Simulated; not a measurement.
# How the atoms sit in SiO₂

SiO₂ in the hexagonal space group P6₃22, a = 5.060 Å and c = 8.597 Å. The picture shows the structure after relaxing cell and atoms with PBEsol.

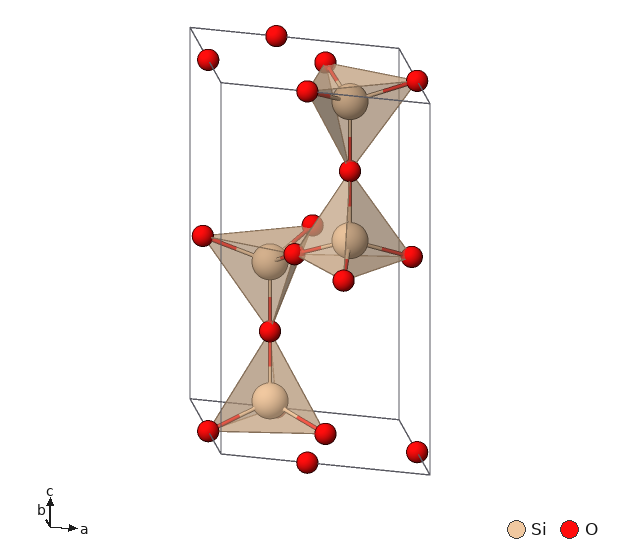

The Si atoms sit inside the shaded polyhedra. Thin lines mark the conventional cell.

Each Si has four O neighbours, 1.61–1.62 Å away, at the corners of a tetrahedron. The SiO₄ tetrahedra share corners with one another. Each O is bound to two Si. The bonds link all atoms into one three-dimensional net.

The conventional cell holds 4 formula units in 190.6 Å³, which makes a density of 2.09 g/cm³. SiO₂ normally takes another structure (P3₁21).

Cost of the run (cell relaxation, PBEsol, SiO2, 12 atoms, k-mesh 6×6×4, cutoff 600 eV): 48 s of wall time on 4 threads of Arm Neoverse V1, shared host.
